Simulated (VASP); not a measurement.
# A VASP study of InAs (LDA): structure first, properties next, part 5 of 5

Aim: relax InAs, then compute properties on the relaxed cell. The start is a cell from a database of measured crystal structures.

VASP 6.6.1, plane waves and PAW; the level of theory is named at each step.

Still holding for the runs below: Spin-orbit coupling is off here; with elements this heavy it splits and shifts levels by tenths of an eV or more.

So far, least gap on mesh and path (eV): step 12 (band structure (HSE06)) 0.633.

### Step 13. Band structure (TB-mBJ)

This step: TB-mBJ; plane waves and PAW (In_d, As) (VASP 6.6.1).

The mesh alone shows little of the dispersion and can miss band extrema, so KPOINTS_OPT adds a path through the symmetry points after the self-consistent cycle. TB-mBJ is a local potential fitted to gaps: it costs far less than a hybrid but gives no energy.

INCAR

```
SYSTEM = InAs
PREC = Accurate
ENCUT = 400
EDIFF = 1E-06
NELM = 150
ISMEAR = 0
SIGMA = 0.05
LREAL = .FALSE.
ALGO = Normal
METAGGA = MBJ
LASPH = .TRUE.
NBANDS = 21
LORBIT = 11
LWAVE = .FALSE.
LCHARG = .FALSE.
KPAR = 2
```

POSCAR

```
InAs
1.0
    0.0000000000      3.0157287988      3.0157287988
    3.0157287988      0.0000000000      3.0157287988
    3.0157287988      3.0157287988      0.0000000000
In As
1 1
Direct
    0.0000000000      0.0000000000      0.0000000000
    0.2500000000      0.2500000000      0.2500000000
```

KPOINTS

```
Automatic mesh
0
Gamma
7 7 7
0 0 0
```

KPOINTS_OPT

```
Line mode
16
Line-mode
Reciprocal
  0.00000000   0.00000000   0.00000000 GAMMA
  0.50000000   0.00000000   0.50000000 X

  0.50000000   0.00000000   0.50000000 X
  0.50000000   0.25000000   0.75000000 W

  0.50000000   0.25000000   0.75000000 W
  0.37500000   0.37500000   0.75000000 K

  0.37500000   0.37500000   0.75000000 K
  0.00000000   0.00000000   0.00000000 GAMMA

  0.00000000   0.00000000   0.00000000 GAMMA
  0.50000000   0.50000000   0.50000000 L

  0.50000000   0.50000000   0.50000000 L
  0.62500000   0.25000000   0.62500000 U

  0.62500000   0.25000000   0.62500000 U
  0.50000000   0.25000000   0.75000000 W

  0.50000000   0.25000000   0.75000000 W
  0.50000000   0.50000000   0.50000000 L

  0.50000000   0.50000000   0.50000000 L
  0.37500000   0.37500000   0.75000000 K

  0.62500000   0.25000000   0.62500000 U
  0.50000000   0.00000000   0.50000000 X
```

Potentials, in the order of the species: In_d and As (LDA family, release 64).

On the command line:

```
$ mpirun -np 2 vasp_std
```

What it wrote:

```text
[banner, memory and clock lines left out]
running    2 mpi-ranks, on    1 nodes
 distrk:  each k-point on    1 cores,    2 groups
 distr:  one band on    1 cores,    1 groups

 POSCAR found type information on POSCAR InAs
 POSCAR found :  2 types and       2 ions
 [... a notice as in an earlier step ...]

 LDA part: xc-table for (None), standard interpolation
 POSCAR, INCAR and KPOINTS ok, starting setup
 FFT: planning ... GRIDC
 FFT: planning ... GRID_SOFT
 FFT: planning ... GRID
 WAVECAR not read
 entering main loop
       N       E                     dE             d eps       ncg     rms          rms(c)
DAV:   1     0.235516947557E+02    0.23552E+02   -0.67151E+03   858   0.777E+02
DAV:   2    -0.918771545999E+02   -0.11543E+03   -0.10835E+03   895   0.236E+02
DAV:   3    -0.100933165710E+03   -0.90560E+01   -0.89763E+01  1025   0.652E+01
DAV:   4    -0.101176653074E+03   -0.24349E+00   -0.24331E+00  1043   0.103E+01
DAV:   5    -0.101190491447E+03   -0.13838E-01   -0.13837E-01  1323   0.212E+00    0.101E+01
DAV:   6    -0.100319711990E+03    0.87078E+00   -0.45026E+00  1101   0.377E+01    0.347E+00
DAV:   7    -0.998673046764E+02    0.45241E+00   -0.65143E-01  1129   0.742E+00    0.257E+00
DAV:   8    -0.996958499425E+02    0.17145E+00   -0.22551E-01   972   0.348E+00    0.123E+00
DAV:   9    -0.994425525947E+02    0.25330E+00   -0.29442E-02  1015   0.107E+00    0.437E-01
DAV:  10    -0.993366101281E+02    0.10594E+00   -0.14745E-02  1032   0.126E+00    0.332E-01
DAV:  11    -0.992121287811E+02    0.12448E+00   -0.65378E-03  1032   0.711E-01    0.155E-01
DAV:  12    -0.992551559118E+02   -0.43027E-01   -0.25731E-03  1270   0.375E-01    0.152E-01
DAV:  13    -0.992315033100E+02    0.23653E-01   -0.89917E-04  1109   0.323E-01    0.260E-02
DAV:  14    -0.992467882448E+02   -0.15285E-01   -0.16059E-04  1046   0.915E-02    0.785E-02
DAV:  15    -0.992192584149E+02    0.27530E-01   -0.16371E-04   953   0.952E-02    0.610E-02
DAV:  16    -0.992289392157E+02   -0.96808E-02   -0.74764E-05   960   0.681E-02    0.470E-03
DAV:  17    -0.992288794058E+02    0.59810E-04   -0.11126E-05   971   0.206E-02    0.740E-03
DAV:  18    -0.992273449299E+02    0.15345E-02   -0.14738E-06  1047   0.628E-03    0.113E-02
DAV:  19    -0.992287130077E+02   -0.13681E-02   -0.82197E-07   847   0.405E-03    0.997E-03
DAV:  20    -0.992307998770E+02   -0.20869E-02   -0.14684E-06   978   0.797E-03    0.713E-03
DAV:  21    -0.992310755416E+02   -0.27566E-03   -0.93913E-08   560   0.172E-03    0.722E-03
DAV:  22    -0.992314207739E+02   -0.34523E-03   -0.37588E-08   555   0.133E-03    0.624E-03
DAV:  23    -0.992322453090E+02   -0.82454E-03   -0.23955E-07   602   0.250E-03    0.757E-03
DAV:  24    -0.992321892153E+02    0.56094E-04   -0.86056E-08   550   0.246E-03    0.696E-03
DAV:  25    -0.992320937814E+02    0.95434E-04   -0.27416E-08   515   0.129E-03    0.658E-03
DAV:  26    -0.992320787199E+02    0.15061E-04   -0.24547E-08   510   0.102E-03    0.629E-03
DAV:  27    -0.992318220189E+02    0.25670E-03   -0.42653E-08   495   0.121E-03    0.542E-03
DAV:  28    -0.992315281367E+02    0.29388E-03   -0.51846E-08   495   0.113E-03    0.453E-03
DAV:  29    -0.992309176687E+02    0.61047E-03   -0.13800E-07   620   0.173E-03    0.275E-03
DAV:  30    -0.992305339825E+02    0.38369E-03   -0.13388E-07   500   0.174E-03    0.212E-03
DAV:  31    -0.992303546945E+02    0.17929E-03   -0.27654E-08   485   0.982E-04    0.187E-03
DAV:  32    -0.992302817591E+02    0.72935E-04   -0.83244E-09   480   0.560E-04    0.172E-03
DAV:  33    -0.992302465104E+02    0.35249E-04   -0.25857E-09   480   0.309E-04    0.161E-03
DAV:  34    -0.992301680263E+02    0.78484E-04   -0.29418E-09   480   0.253E-04    0.129E-03
DAV:  35    -0.992299037657E+02    0.26426E-03   -0.25484E-08   480   0.688E-04    0.694E-04
DAV:  36    -0.992297861186E+02    0.11765E-03   -0.14762E-08   480   0.651E-04    0.466E-04
DAV:  37    -0.992296265728E+02    0.15955E-03   -0.67776E-09   480   0.459E-04    0.290E-04
DAV:  38    -0.992296196783E+02    0.68945E-05   -0.41745E-09   480   0.409E-04    0.131E-04
DAV:  39    -0.992296161322E+02    0.35460E-05   -0.82551E-10   480   0.170E-04    0.160E-04
DAV:  40    -0.992296165706E+02   -0.43838E-06   -0.24529E-10   480   0.963E-05
   1 F= -.99229617E+02 E0= -.99229617E+02  d E =-.125024E-12
 Start KPOINTS_OPT (optional k-point list driver)
k-point batch [1-20\160]
       N       E                     dE             ncg
DAV:   1     0.627932303309E+03   -0.58310E+04      873
DAV:   2    -0.171490328088E+04   -0.23428E+04      898
DAV:   3    -0.192439928181E+04   -0.20950E+03     1010
DAV:   4    -0.193039907694E+04   -0.59998E+01     1084
DAV:   5    -0.193065323564E+04   -0.25416E+00     1243
DAV:   6    -0.193066286605E+04   -0.96304E-02     1193
DAV:   7    -0.193066315530E+04   -0.28925E-03     1322
DAV:   8    -0.193066315781E+04   -0.25009E-05      980
DAV:   9    -0.193066315789E+04   -0.84682E-07      743
[...]
k-point batch [141-160\160]
       N       E                     dE             ncg
DAV:   1     0.505813298988E+03   -0.10022E+05      860
DAV:   2    -0.182875252522E+04   -0.23346E+04      886
DAV:   3    -0.203881060076E+04   -0.21006E+03     1132
DAV:   4    -0.204429343068E+04   -0.54828E+01     1044
DAV:   5    -0.204455585917E+04   -0.26243E+00     1428
DAV:   6    -0.204455864339E+04   -0.27842E-02     1119
DAV:   7    -0.204455876097E+04   -0.11757E-03     1379
DAV:   8    -0.204455876160E+04   -0.63784E-06      970
```

Run time: 40 s. Hardware: 2 MPI ranks of Intel Xeon 6975P-C (Granite Rapids), shared host; peak memory 0.33 GiB.

OUTCAR, selected parts (step 13):

```text
   NELECT =      18.0000    total number of electrons

 E-fermi :   4.9585

 k-point     1 :       0.0000    0.0000    0.0000
  band No.  band energies     occupation
    ...
      5      -9.9521      2.00000
      6      -6.9094      2.00000
      7       4.7270      2.00000
      8       4.7270      2.00000
      9       4.7273      2.00000
     10       5.4897      0.00000
     11       9.0874      0.00000
     12       9.0874      0.00000
     13       9.0893      0.00000
     14      13.2357      0.00000
    ...

  Total      -62.4630830    -62.4630830    -62.4630830      0.0000000      0.0000000      0.0000000
  in kB    -1824.4297795  -1824.4297795  -1824.4297795      0.0000000      0.0000000      0.0000000
  external PRESSURE =   -1824.4297795 kB  Pullay stress =       0.0000000 kB

 POSITION                                       TOTAL-FORCE (eV/Angst)
 -----------------------------------------------------------------------------------
      0.00000      0.00000      0.00000        -0.000000     -0.000000     -0.000000
      1.50786      1.50786      1.50786         0.000000      0.000000      0.000000
 -----------------------------------------------------------------------------------
    total drift:                                0.000133      0.000133      0.000134

  FREE ENERGIE OF THE ION-ELECTRON SYSTEM (eV)
  ---------------------------------------------------
  free  energy   TOTEN  =       -99.2296165706 eV

  energy  without entropy=      -99.2296165706  energy(sigma->0) =      -99.22961657

[... 8 parts as in an earlier step ...]

[... 9 further parts left out ...]
```

This functional is a potential without an energy, so its energies, forces and stress mean nothing and are not read.

Numbers from this step:

```
SCF cycles                        : 40
bands                             : 21
irreducible k-points              : 20
Fermi energy                      : 4.958 eV
least gap on mesh and path        : 0.7624 eV
least direct gap on mesh and path : 0.7624 eV
```

The electronic bands at the labelled points (eV, zero at the valence-band top; v1 is the highest filled band, c1 the lowest empty one):

| point | v3 | v2 | v1 | c1 | c2 | c3 | c4 |
| --- | --- | --- | --- | --- | --- | --- | --- |
| Γ | 0.00 | 0.00 | 0.00 | 0.76 | 4.36 | 4.36 | 4.36 |
| X | -5.49 | -2.19 | -2.19 | 2.18 | 2.61 | 9.89 | 9.96 |
| W | -5.34 | -2.77 | -2.66 | 4.68 | 4.73 | 5.64 | 6.57 |
| K | -5.35 | -3.06 | -1.83 | 2.70 | 4.75 | 7.82 | 7.94 |
| Γ | 0.00 | 0.00 | 0.00 | 0.76 | 4.36 | 4.36 | 4.36 |
| L | -5.42 | -0.93 | -0.93 | 1.69 | 5.08 | 5.08 | 7.65 |
| U | -5.35 | -3.06 | -1.83 | 2.70 | 4.75 | 7.82 | 7.94 |
| W | -5.34 | -2.77 | -2.66 | 4.68 | 4.73 | 5.64 | 6.57 |
| L | -5.42 | -0.93 | -0.93 | 1.69 | 5.08 | 5.08 | 7.65 |
| K | -5.35 | -3.06 | -1.83 | 2.70 | 4.75 | 7.82 | 7.94 |
| jump to U | -5.35 | -3.06 | -1.83 | 2.70 | 4.75 | 7.82 | 7.94 |
| X | -5.49 | -2.19 | -2.19 | 2.18 | 2.61 | 9.89 | 9.96 |

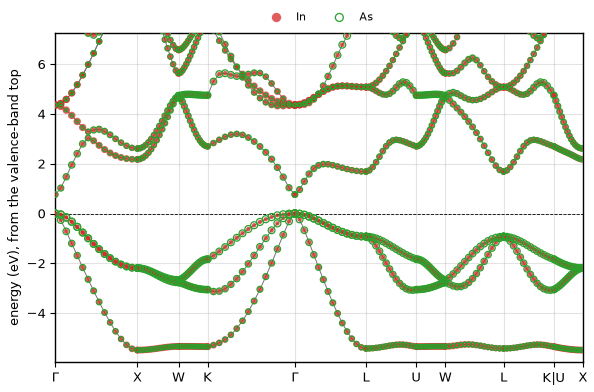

Electronic bands along the path; dots are coloured as in the legend, and their area grows with the weight.

The gap moves by +0.13 eV against HSE06, which ran on another mesh.

### Step 14. What came out

* relaxed volume: 27.43 Å³/atom
* relaxed conventional cell a, b, c: 6.031, 6.031, 6.031 Å
* space group after relaxing, within 0.02 Å: F-43m (No. 216)
* band gap: none; the bands touch or overlap by little
* DOS at the Fermi level: 2.5e-4 states/eV/cell
* highest zone-centre mode: 214 cm⁻¹
* shallowest level of the frozen cores: As2 3d, 35.0 eV deep
* band gap (LDA + SOC): none; the bands touch or overlap by little
* band gap (HSE06): 0.633 eV, direct
* band gap (TB-mBJ): 0.762 eV, direct

What this shows: With LDA, InAs relaxes to 27.43 Å³/atom in space group F-43m (held by the symmetry of the run) and has valence and conduction bands that touch or overlap by little (a semimetal, or a small gap that this level closes) (HSE06 opens 0.633 eV) (TB-mBJ opens 0.762 eV). Against the listed cell the volume lies -1.3 %. Zone-centre phonons (LDA): The highest mode in this list at Γ, 213.7 cm⁻¹, has its largest share on As (60 % of the kinetic energy). Band structure (LDA + SOC): Of the bands kept, 2 cross the Fermi level on this path (spinor bands, one electron each). Band structure (HSE06): On this path the gap is direct, 0.63 eV, with the valence top at Γ and the conduction bottom at Γ. Band structure (TB-mBJ): The path shows a direct gap of 0.76 eV (valence top at Γ, conduction bottom at Γ). The other levels ran on the cell relaxed with LDA, and without spin-orbit coupling unless named. LASPH was switched on together with spin-orbit coupling, so shifts put down to the coupling hold both changes. Modes at Γ alone can't show that the crystal is stable at other wave vectors, and the LO-TO splitting is not included. No search among competing phases was made, and a listed structure need not be the one stable at ambient conditions. All values are for a static lattice at zero temperature.

[Lines on the potential files, build, host, timing and source positions are cut from VASP's logs without a mark.]

[Logs are printed without paths, hosts, clocks, repeated set-up lines and the standing remarks that a program may print on its own settings, such as how far it seeks lower states.]

[Hosts, paths, dates, database ids (printed as entryN), source tags and the programs' standing remarks are cut or masked in the printed files.]

[A measured line is paired with the nearest computed mode of its activity, which favours agreement.]

[In band tables of VASP the shares of atoms and orbitals are scaled to a sum of 1 inside the atoms' spheres.]
